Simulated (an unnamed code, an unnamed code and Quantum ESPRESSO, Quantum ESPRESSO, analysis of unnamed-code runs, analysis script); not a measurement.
## O_i (8-fold void) in Li2O (Fm-3m): one cell, two programs (unnamed code and Quantum ESPRESSO)

How far apart do two plane-wave programs put the levels and formation energies of O_i (8-fold void) in Li2O (Fm-3m)? Both take a cell of 81 host atoms with 1 O put in.

Main program and level: the unnamed code and Quantum ESPRESSO; two programs on one cell.

## (1) Starting point

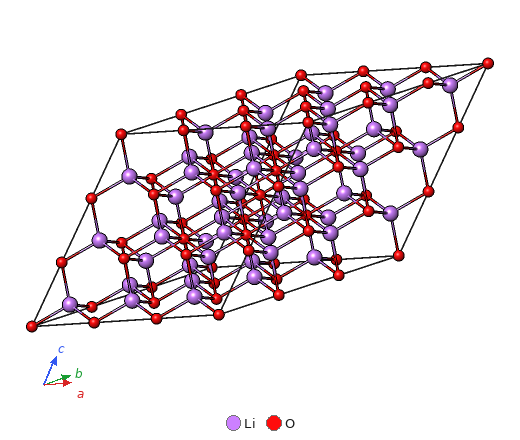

The cell as given, from a free direction (lithium purple, oxygen red). Some periodic images of atoms are drawn too.

The cell holds 82 atoms: 54 Li and 28 O. Cell: a = 9.719 Å, b = 9.719 Å, c = 9.719 Å, α = 60.0°, β = 60.0°, γ = 60.0°. It derives from Li2O (space group Fm-3m). Nearest the centre at fractional (0.167, 0.833, 0.833): O82 at 0.00 Å, Li16 at 1.98 Å, Li22 at 1.98 Å, Li26 at 1.98 Å, Li53 at 1.98 Å, Li25 at 1.98 Å, Li8 at 1.98 Å, Li20 at 1.98 Å.

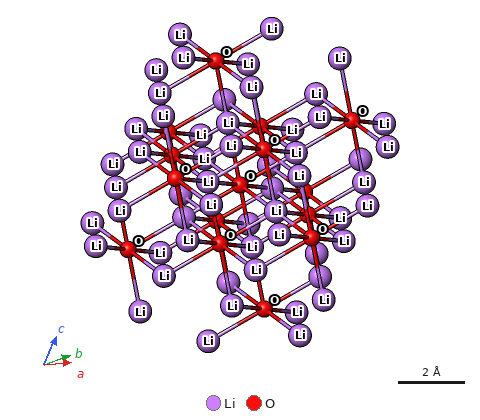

The atoms within 5 Å of the centre.

Structure file:

```
CELL_PARAMETERS angstrom
0.00000 6.87259 6.87259
6.87259 0.00000 6.87259
6.87259 6.87259 0.00000
ATOMIC_POSITIONS crystal
Li 0.25000 0.25000 0.25000
Li 0.08333 0.08333 0.08333
O 0.00000 0.00000 0.00000
Li 0.25000 0.25000 0.58333
Li 0.08333 0.08333 0.41667
O 0.00000 0.00000 0.33333
Li 0.25000 0.25000 0.91667
Li 0.08333 0.08333 0.75000
O 0.00000 0.00000 0.66667
Li 0.25000 0.58333 0.25000
Li 0.08333 0.41667 0.08333
O 0.00000 0.33333 0.00000
Li 0.25000 0.58333 0.58333
Li 0.08333 0.41667 0.41667
O 0.00000 0.33333 0.33333
Li 0.25000 0.58333 0.91667
Li 0.08333 0.41667 0.75000
O 0.00000 0.33333 0.66667
Li 0.25000 0.91667 0.25000
Li 0.08333 0.75000 0.08333
O 0.00000 0.66667 0.00000
Li 0.25000 0.91667 0.58333
Li 0.08333 0.75000 0.41667
O 0.00000 0.66667 0.33333
Li 0.25000 0.91667 0.91667
Li 0.08333 0.75000 0.75000
O 0.00000 0.66667 0.66667
Li 0.58333 0.25000 0.25000
Li 0.41667 0.08333 0.08333
O 0.33333 0.00000 0.00000
Li 0.58333 0.25000 0.58333
Li 0.41667 0.08333 0.41667
O 0.33333 0.00000 0.33333
Li 0.58333 0.25000 0.91667
Li 0.41667 0.08333 0.75000
O 0.33333 0.00000 0.66667
Li 0.58333 0.58333 0.25000
Li 0.41667 0.41667 0.08333
O 0.33333 0.33333 0.00000
Li 0.58333 0.58333 0.58333
Li 0.41667 0.41667 0.41667
O 0.33333 0.33333 0.33333
Li 0.58333 0.58333 0.91667
Li 0.41667 0.41667 0.75000
O 0.33333 0.33333 0.66667
Li 0.58333 0.91667 0.25000
Li 0.41667 0.75000 0.08333
O 0.33333 0.66667 0.00000
Li 0.58333 0.91667 0.58333
Li 0.41667 0.75000 0.41667
O 0.33333 0.66667 0.33333
Li 0.58333 0.91667 0.91667
Li 0.41667 0.75000 0.75000
O 0.33333 0.66667 0.66667
Li 0.91667 0.25000 0.25000
Li 0.75000 0.08333 0.08333
O 0.66667 0.00000 0.00000
Li 0.91667 0.25000 0.58333
Li 0.75000 0.08333 0.41667
O 0.66667 0.00000 0.33333
Li 0.91667 0.25000 0.91667
Li 0.75000 0.08333 0.75000
O 0.66667 0.00000 0.66667
Li 0.91667 0.58333 0.25000
Li 0.75000 0.41667 0.08333
O 0.66667 0.33333 0.00000
Li 0.91667 0.58333 0.58333
Li 0.75000 0.41667 0.41667
O 0.66667 0.33333 0.33333
Li 0.91667 0.58333 0.91667
Li 0.75000 0.41667 0.75000
O 0.66667 0.33333 0.66667
Li 0.91667 0.91667 0.25000
Li 0.75000 0.75000 0.08333
O 0.66667 0.66667 0.00000
Li 0.91667 0.91667 0.58333
Li 0.75000 0.75000 0.41667
O 0.66667 0.66667 0.33333
Li 0.91667 0.91667 0.91667
Li 0.75000 0.75000 0.75000
O 0.66667 0.66667 0.66667
O 0.16667 0.83333 0.83333
```

The host's dielectric constants go in as inputs: 2.94 for the electrons alone, 7.43 with the ions, from a response run on this crystal (DFPT, PBEsol, ph.x of Quantum ESPRESSO) at that run's own cell.

The cell's shortest repeat is 9.7 Å.

## (2) the unnamed code: the charge states

Each charge needs its own total energy at its own relaxed structure. The first state starts from small random displacements of the atoms near the defect, and the others from the structure of a charge already relaxed. A uniform background keeps charged cells neutral.

Method: plane-wave PAW DFT, PBEsol. One state in full; the table below says how the others differ.

File input.yaml:

```yaml
crystal:
  lattice:
    - [0.0, 6.8725859232, 6.8725859232]
    - [6.8725859232, 0.0, 6.8725859232]
    - [6.8725859232, 6.8725859232, 0.0]
  atoms:
    - { symbol: Li, position: [0.25, 0.25, 0.25] }
    - { symbol: Li, position: [0.0833333333, 0.0833333333, 0.0833333333] }
    - { symbol: O, position: [0.0052554482, -0.0007210553, -0.0049606803] }
[... 4 atom lines left out ...]
    - { symbol: Li, position: [0.0847782311, 0.0785627247, 0.7483047969] }
[... 7 atom lines left out ...]
    - { symbol: Li, position: [0.2488134342, 0.5894585232, 0.9151483628] }
[... 3 atom lines left out ...]
    - { symbol: Li, position: [0.0838583463, 0.7523640716, 0.0772578166] }
    - { symbol: O, position: [0.0052401781, 0.6678122564, -0.004565631] }
    - { symbol: Li, position: [0.2485270814, 0.914088908, 0.5895960889] }
[... 2 atom lines left out ...]
    - { symbol: Li, position: [0.2519436227, 0.9107250285, 0.9169543988] }
    - { symbol: Li, position: [0.0863293386, 0.7439954223, 0.7528029339] }
[... 21 atom lines left out ...]
    - { symbol: O, position: [0.3325984306, 0.6628596721, -0.0014426764] }
[... 4 atom lines left out ...]
    - { symbol: Li, position: [0.4109121605, 0.7503347248, 0.7542936095] }
[... 25 atom lines left out ...]
    - { symbol: Li, position: [0.9134414911, 0.9175736338, 0.9134088526] }
[... 2 atom lines left out ...]
    - { symbol: O, position: [0.1638936958, 0.8340371823, 0.82975226] }
total_charge: -2
basis:
  ecutwfc: 420
  xc_grid: 2
hamiltonian:
  xc: pbesol
  pseudopotentials: { kind: paw, paw: { folder: soft_1 }, xc_functional: pbe }
kpoints:
  mp_grid: { grid: [1, 1, 1], shift: [0.25, 0.25, 0.25] }
scf:
  occupations: { method: fixed }
  max_iter: 100
output:
  forces: true
  eigenvalues: unsolved
  write_density: true
  write_potential: true
  volumetric_format: npy
relax:
  f_tol: 0.02
  max_steps: 70
```

The run is started by

```sh
$ dft run input.yaml --threads 4 --pin off --max-ram 16015MiB --backend cpu --events-out ev --progress --plain --runs-dir out
```

Numbers of over 12 decimals in the logs are rounded to 6 here.

Output:

```text
[... repeated set-up lines and file paths are left out, and long positions are rounded to six places ...]
settings of this run that can trade accuracy for cost: output.eigenvalues: unsolved. Do not mix this run's numbers with those of runs without the same settings; the input reference describes each key
The last accepted step is kept in <dir> (removed where the run ends without a failure and the disk answers)
Engine: dft, x86_64-unknown-linux-gnu
Pseudopotentials: kind: paw
Pseudopotential: Li, paw, valence charge 3, recommended cutoff 420 eV (normal), soft_1/Li.paw
Pseudopotential: O, paw, valence charge 6, recommended cutoff 420 eV (normal), soft_1/O.paw
Functional definition: PBEsol
  exchange = pbesol_x
  correlation = pbesol_c
Crystal: 82 atoms, lattice volume = 649.218 Å³
Basis set: ecut = 420 eV, 12627 PW (Γ), exchange–correlation on 144×144×144 points (8 copies of the dense FFT grid, shifted against one another)
[...]
atoms:
    - { symbol: Li, position: [0.249634, 0.250136, 0.249798] }
    - { symbol: Li, position: [0.082386, 0.083945, 0.083903] }
    [... 5 atoms left out ...]
    - { symbol: Li, position: [0.089389, 0.066568, 0.755276] }
    [... 7 atoms left out ...]
    - { symbol: Li, position: [0.244975, 0.600151, 0.912274] }
    [... 3 atoms left out ...]
    - { symbol: Li, position: [0.087348, 0.757362, 0.066384] }
    - { symbol: O, position: [-0.018996, 0.647943, 0.018726] }
    - { symbol: Li, position: [0.244005, 0.910763, 0.599872] }
    [... 2 atoms left out ...]
    - { symbol: Li, position: [0.244882, 0.910867, 0.911013] }
    - { symbol: Li, position: [0.089991, 0.753863, 0.756003] }
    [... 26 atoms left out ...]
    - { symbol: Li, position: [0.400052, 0.756236, 0.754728] }
    [... 25 atoms left out ...]
    - { symbol: Li, position: [0.933537, 0.911300, 0.909340] }
    [... 2 atoms left out ...]
    - { symbol: O, position: [0.166817, 0.833339, 0.833151] }
settings of this run that can trade accuracy for cost: output.eigenvalues: unsolved. Do not mix this run's numbers with those of runs without the same settings; the input reference describes each key
[key lines of the parts left out:]
SCF converged after 6 iterations
Free energy (F): -26734.024762 eV
Fermi energy:    4.686026 eV
```

Run time: 49 s. Hardware: 4 threads of AMD EPYC 9R45, shared host; peak memory 1.2 GiB.

The runs, on 4 threads of AMD EPYC 9R45, shared host:

```csv
charge,moment held (μB),k-points,occupations,outcome,force calls,largest force component (eV/Å),time
−2,no spin,"one point at (¼, ¼, ¼)",fixed,converged,6,0.011,49 s
0,no spin,"one point at (¼, ¼, ¼)",fixed,not converged,-,-,42 s
0,no spin,"one point at (¼, ¼, ¼)",0.01 eV wide,converged,5,0.0094,65 s
−2,2,"one point at (¼, ¼, ¼)",fixed,not converged,-,-,46 s
−2,2,"one point at (¼, ¼, ¼)",0.01 eV wide,converged,12,0.0088,98 s
−1,1,"one point at (¼, ¼, ¼)",fixed,converged,11,0.014,87 s
+1,1,"one point at (¼, ¼, ¼)",fixed,converged,5,0.014,42 s
```

## (3) Quantum ESPRESSO: the charge states

Each charge needs its own total energy at its own relaxed structure. Quantum ESPRESSO starts from the structures that the unnamed code relaxed in the same cell. A uniform background keeps charged cells neutral.

Method: Quantum ESPRESSO plane-wave DFT, PBEsol, GBRV 1.5 PBEsol potentials. One state in full; the table below says how the others differ.

File pw.in:

```
&CONTROL
  calculation = 'relax'
  prefix = 'pwscf'
  outdir = './tmp'
  pseudo_dir = './pseudo'
  tprnfor = .true.
  disk_io = 'low'
  nstep = 70
  forc_conv_thr = 0.00078
  etot_conv_thr = 0.0001
/
&SYSTEM
  ibrav = 0
  nat = 82
  ntyp = 2
  ecutwfc = 40
  ecutrho = 324
  nbnd = 170
  occupations = 'fixed'
  tot_charge = -2
  nosym = .true.
/
&ELECTRONS
  conv_thr = 8d-08
  electron_maxstep = 100
  mixing_beta = 0.5
/
&IONS
  ion_dynamics = 'bfgs'
/
ATOMIC_SPECIES
Li     6.9400 li_pbesol_v1.4.uspp.F.UPF
O     15.9990 o_pbesol_v1.2.uspp.F.UPF
CELL_PARAMETERS angstrom
   0.0000000000    6.8725859232    6.8725859232
   6.8725859232    0.0000000000    6.8725859232
   6.8725859232    6.8725859232    0.0000000000
ATOMIC_POSITIONS crystal
Li     0.2496344435    0.2501361640    0.2497979666
Li     0.0823862962    0.0839447414    0.0839032728
O     -0.0190251486    0.0186462275    0.0189917889
[... 4 atom lines left out ...]
Li     0.0893891270    0.0665675967    0.7552757231
[... 7 atom lines left out ...]
Li     0.2449747414    0.6001509034    0.9122736497
[... 3 atom lines left out ...]
Li     0.0873480392    0.7573624791    0.0663838901
O     -0.0189961198    0.6479432695    0.0187262208
Li     0.2440048051    0.9107627608    0.5998722220
[... 2 atom lines left out ...]
Li     0.2448819496    0.9108670195    0.9110129719
Li     0.0899908338    0.7538633484    0.7560033949
[... 21 atom lines left out ...]
O      0.3524175878    0.6473447341    0.0186655902
[... 4 atom lines left out ...]
Li     0.4000515169    0.7562364566    0.7547282807
[... 25 atom lines left out ...]
Li     0.9335366079    0.9112995377    0.9093400636
[... 2 atom lines left out ...]
O      0.1668172836    0.8333392660    0.8331514314
K_POINTS crystal
1
0.25 0.25 0.25 1.0
```

File pp_potential.in:

```
&INPUTPP
  prefix = 'pwscf'
  outdir = './tmp'
  filplot = 'potential.dat'
  plot_num = 11
/
&PLOT
  nfile = 1
  filepp(1) = 'potential.dat'
  iflag = 3
  output_format = 6
  fileout = 'potential.cube'
/
```

The run is started by

```sh
$ OMP_NUM_THREADS=1 mpirun -n 4 pw.x -in pw.in > pw.out
$ OMP_NUM_THREADS=1 mpirun -n 4 pp.x -in pp_potential.in > pp_potential.out
```

Output:

```text
[shortened: banners, details of potentials and solvers, and blank lines are left out]
     one sub-group per band group will be used
     scalapack distributed-memory algorithm (size of sub-group:  2*  2 procs)
     bravais-lattice index     =            0
     lattice parameter (alat)  =      18.3668  a.u.
     unit-cell volume          =    4381.1400 (a.u.)^3
     number of atoms/cell      =           82
     number of atomic types    =            2
     number of electrons       =       332.00
     number of Kohn-Sham states=          170
     kinetic-energy cutoff     =      40.0000  Ry
     charge density cutoff     =     324.0000  Ry
     scf convergence threshold =      8.0E-08
     mixing beta               =       0.5000
     number of iterations used =            8  plain     mixing
     energy convergence thresh.=      1.0E-04
     force convergence thresh. =      7.8E-04
     Exchange-correlation= SLA  PW   PSX  PSC
                           (   1   4  10   8   0   0   0)
[...]
total energy              =   -1684.57490202 Ry
     estimated scf accuracy    <       0.00000016 Ry
     iteration # 13     ecut=    40.00 Ry     beta= 0.50
[...]
k = 0.1768 0.1768 0.1768 ( 18717 PWs)   bands (ev):
   -39.5791 -39.5131 -39.5124 -39.5117 -39.4536 -39.4520 -39.4516 -39.4091
[...]
highest occupied, lowest unoccupied level (ev):     4.5936    8.3295
!    total energy              =   -1684.57490205 Ry
     estimated scf accuracy    <          2.0E-09 Ry
[...]
convergence has been achieved in  13 iterations
     Forces acting on atoms (cartesian axes, Ry/au):
     atom    1 type  1   force =    -0.00022178   -0.00002540   -0.00010169
[...]
Total force =     0.002308     Total SCF correction =     0.000032
[...]
bfgs converged in   1 scf cycles and   0 bfgs steps
[...]
End of BFGS Geometry Optimization
     Final energy             =   -1684.5749020518 Ry
[...]
ATOMIC_POSITIONS (crystal)
Li               0.2496344435        0.2501361640        0.2497979666
[...]
JOB DONE.
```

The runs, on 4 MPI ranks of AMD EPYC 9R45, shared host:

```csv
charge,moment held (μB),k-points,occupations,outcome,force calls,largest force component (eV/Å)
−2,no spin,"one point at (¼, ¼, ¼)",fixed,converged,1,0.013
0,no spin,"one point at (¼, ¼, ¼)",0.01 eV wide,converged,1,0.012
−2,2,"one point at (¼, ¼, ¼)",0.01 eV wide,converged,1,0.016
−1,1,"one point at (¼, ¼, ¼)",fixed,converged,1,0.020
+1,1,"one point at (¼, ¼, ¼)",fixed,converged,1,0.015
```

## (4) Corrections

A charged cell interacts with its periodic copies and the background. The energy of a point charge, screened by the host's static dielectric constant, removes the leading part. The potential at far atoms (Gaussian weight of 0.7 Å), less the host's and less the model's, gives a shift, which enters times the charge. Each program has its own host run, band edges and elemental references.

unnamed code, by state, in eV:

```csv
charge,moment (μB),"energy over the host, electrons at the valence top",point-charge term,shift at far sites,its spread,correction
−2,0,-553.333,1.294,0.116,0.030,1.062
0,0,-555.489,0.000,0.066,0.018,0.000
−2,2,-549.458,1.294,0.213,0.029,0.867
−1,1,-554.927,0.323,0.109,0.024,0.214
+1,1,-556.420,0.323,0.033,0.026,0.356
```

Quantum ESPRESSO, by state, in eV:

```csv
charge,moment (μB),"energy over the host, electrons at the valence top",point-charge term,shift at far sites,its spread,correction
−2,0,-431.493,1.294,0.118,0.033,1.058
0,0,-433.667,0.000,0.072,0.017,0.000
−2,2,-427.615,1.294,0.218,0.029,0.857
−1,1,-433.105,0.323,0.114,0.026,0.210
+1,1,-434.617,0.323,0.043,0.023,0.366
```

## (5) Side by side

Gap and levels in eV, each from its own valence top; in brackets without the correction:

```csv
program,gap,(+1/0),(0/−1),(−1/−2)
unnamed code,4.876,0.575 (0.932),0.776 (0.561),2.442 (1.594)
Quantum ESPRESSO,4.891,0.584 (0.950),0.771 (0.561),2.460 (1.613)
```

Formation energies in eV, Fermi level at the valence top, the exchanged atoms taken from or given to their elements:

```csv
charge,unnamed code,Quantum ESPRESSO,difference
+1,2.228,2.199,-0.029
0,2.803,2.783,-0.020
−1,3.579,3.554,-0.025
−2,6.020,6.015,-0.005
```

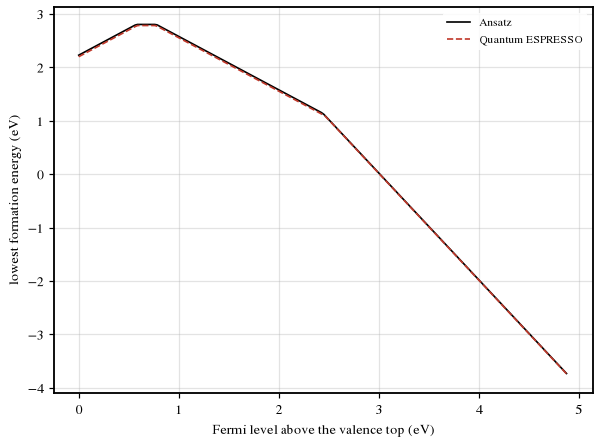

Lowest formation energy against the Fermi level, by program.

## (6) What came out

* difference in the gap: 0.015 eV
* largest difference in a level: 0.018 eV
* largest difference in a formation energy: 0.029 eV

**Reading.** The corrected levels differ by at most 0.018 eV, at (−1/−2), the gaps by 0.015 eV and the formation energies by 0.029 eV. The unnamed code gives (+1/0) at 0.58, (0/−1) at 0.78 and (−1/−2) at 2.44 eV above the valence top, in a gap of 4.88 eV (charges −2 to +1 were run). Quantum ESPRESSO gives (+1/0) at 0.58, (0/−1) at 0.77 and (−1/−2) at 2.46 eV above the valence top, in a gap of 4.89 eV (charges −2 to +1 were run). On the first structures the forces under Quantum ESPRESSO met the threshold at once (largest component 0.020 eV/Å), so no atom was moved. The remarks that follow take the numbers of the unnamed code. At charge 0 filled and empty levels lie within 0.3 eV and only the state without spin was run, so a spin-aligned state could be lower. Under O-rich conditions the lowest formation energy of the charges run is negative for Fermi levels from 3.01 to 4.88 eV. The elemental reference is the O2 molecule, taken at 0 K, with no correction of the binding and no zero-point energy. Core time for the states listed: 29 min with the unnamed code, the first from displaced ideal sites and the others chained to it, on shared hosts. Agreement tests the programs, not the model: both share the functional (unnamed code's PAW files were made with PBE), the cell, the sampling and the correction. Limits: one k-point off the zone centre stands for the whole zone; the host was not tested for a distortion of lower energy; PBEsol makes the gap too small and tends to spread out bound carriers.

[Logs are printed without paths, hosts, clocks, repeated set-up lines and the standing remarks that a program may print on its own settings, such as how far it seeks lower states.]

[Hosts, paths, dates, database ids (printed as entryN), source tags and the programs' standing remarks are cut or masked in the printed files.]

[Where a table of states has a column of steps, it counts the stored structures, which are thinned; the runs took as many ionic steps or more.]

[For some hosts the program warned that the k-mesh of the response run may be too coarse for force constants and the static dielectric constant; such warnings are not shown here.]

[This study's Quantum ESPRESSO runs used version 7.5.]
